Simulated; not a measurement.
Single-point calculation of Si$_{2}$H$_{2}$Cl$_{3}$F

System: Si$_{2}$H$_{2}$Cl$_{3}$F.
Method: UKS B97/aug-cc-pVDZ.

Some settings of this run were made unusual or wrong on purpose. The geometry comes from this level: PBE0-D4/def2-TZVP. Figures and captions count atoms from 1; the log counts them from 0 in places.

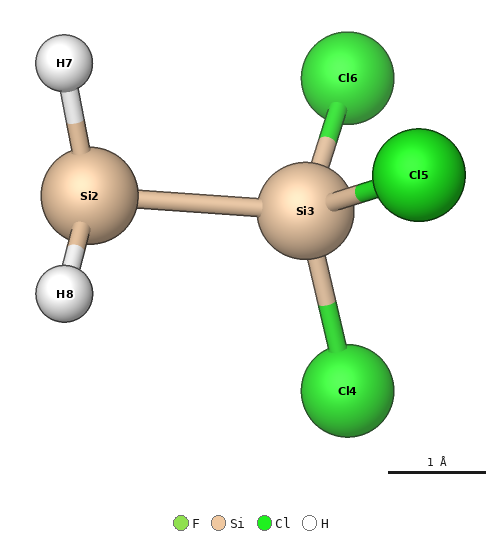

Fig. 1: The structure (ball-and-stick view, seen at a tilt; atoms are numbered from 1 in the order of the input).

The input:
```yaml
crystal:
  periodic: [false, false, false]
  atoms:
    - {symbol: F, position_ang: [0.445241, -0.969822, 0.571740]}
    - {symbol: Si, position_ang: [0.445241, -1.019822, 0.571740]}
    - {symbol: Si, position_ang: [-0.361585, 0.883886, -0.522455]}
    - {symbol: Cl, position_ang: [-2.161609, 0.530219, -1.412206]}
    - {symbol: Cl, position_ang: [0.998663, 1.384359, -1.963704]}
    - {symbol: Cl, position_ang: [-0.566941, 2.454752, 0.760931]}
    - {symbol: H, position_ang: [1.749749, -0.707575, 1.203638]}
    - {symbol: H, position_ang: [0.578889, -2.128073, -0.404174]}
basis:
  gaussian: {orbitals: aug-cc-pVDZ, final_grid: {core_spheres: 5, valence_spheres: 4, degree: 11}}
magnetization: {spin_polarized: true, initial_magnetization: 0}
hamiltonian: {xc: {name: B97}}
output: {forces: true}
```

Run on 4 threads of AMD EPYC, 23 GiB of memory available, shared host.

Launch command:
```bash
dft run in.yaml --threads 4 --pin off --events-out ev --progress --plain --max-ram 10444MiB
```

The program's output:
```
Functional definition: B97
  name "B97"
  cite "Becke, J. Chem. Phys. 107, 8554 (1997) doi:10.1063/1.475007"
  parameter cx = 0.1943
  parameter cx0 = 0.8094
  parameter cx1 = 0.5073
  parameter cx2 = 0.7481
  parameter css0 = 0.1737
  parameter css1 = 2.3487
  parameter css2 = -2.4868
  parameter cos0 = 0.9454
  parameter cos1 = 0.7471
  parameter cos2 = -4.5961
  exchange = spin_sum(e_x_unif_s*poly(b97_u_x, cx0, cx1, cx2)) + cx*exact_x
  correlation = spin_sum(e_c_pw_same_spin*poly(b97_u_same, css0, css1, css2))
      + integral(e_c_pw_opposite_spin*poly(b97_u_opposite, cos0, cos1, cos2))
1722 factors; integrals over basis functions are off by at most 9.6e-4 eV
mean field evaluation 1: about -29509.2411 eV, gradient 6.1e1 eV
mean field evaluation 2: about -29379.5039 eV, gradient 1.8e2 eV
mean field evaluation 4: about -29513.5121 eV, gradient 1.5e1 eV
mean field evaluation 8: about -29514.3431 eV, gradient 4.6e-1 eV
mean field evaluation 16: about -29518.1147 eV, gradient 1.3e-1 eV
mean field evaluation 32: about -29518.6379 eV, gradient 1.7e-2 eV
mean field evaluation 64: about -29518.3677 eV, gradient 1.5e0 eV
a density is far from that of the atoms, so the factors are made again for it
1885 factors; integrals over basis functions are off by at most 3.1e-4 eV
mean field -29518.62691385 eV, -1084.7895306402 hartree, gradient 1.8e-5 eV, S^2 0.917786; 0 other end points of the search recorded, 0 dependent functions left out
the calculation of the forces begins
reference -29518.62695124 eV, -1084.7895320142 hartree; 45, 45 occupied and 131, 131 virtual orbitals, 1885 factors
Total energy: -29518.62695124 eV, -1084.7895320142 hartree
Atom 0 at     0.445241    -0.969822     0.571740 Å, force    96.245470 673913.025530   331.808211 eV/Å
Atom 1 at     0.445241    -1.019822     0.571740 Å, force  -115.554664 -673908.576352  -324.313410 eV/Å
Atom 2 at    -0.361585     0.883886    -0.522455 Å, force     5.111055    -6.432494     1.058464 eV/Å
Atom 3 at    -2.161609     0.530219    -1.412206 Å, force    -2.071711    -1.026543    -0.413795 eV/Å
Atom 4 at     0.998663     1.384359    -1.963704 Å, force     0.657696    -1.763678    -1.520553 eV/Å
Atom 5 at    -0.566941     2.454752     0.760931 Å, force    -2.244060     3.473695    -1.686546 eV/Å
Atom 6 at     1.749749    -0.707575     1.203638 Å, force    10.206806    -3.179676    -4.288323 eV/Å
Atom 7 at     0.578889    -2.128073    -0.404174 Å, force     7.649409     4.479518    -0.644047 eV/Å
Dipole moment:    -0.154942    -0.450351     0.380807 e Å
```

Outcome:

- outcome: converged
- total energy: −29518.6270 eV
- ⟨S²⟩: 0.918
- SCF solution under orbital rotations: stable
- largest force (length of the vector): 673913.114 eV/Å
- dipole moment: 2.93 D
- wall time: 38 s (CPU time 2.4 min)
- peak memory: 1 GiB

Diagnosis:

This input holds a deliberate fault: two atoms are placed far too close. The program still converged; that alone doesn't make its numbers results for the intended system. ⟨S²⟩ is 0.92 against 0.00 for a pure state: the solution is spin-contaminated.
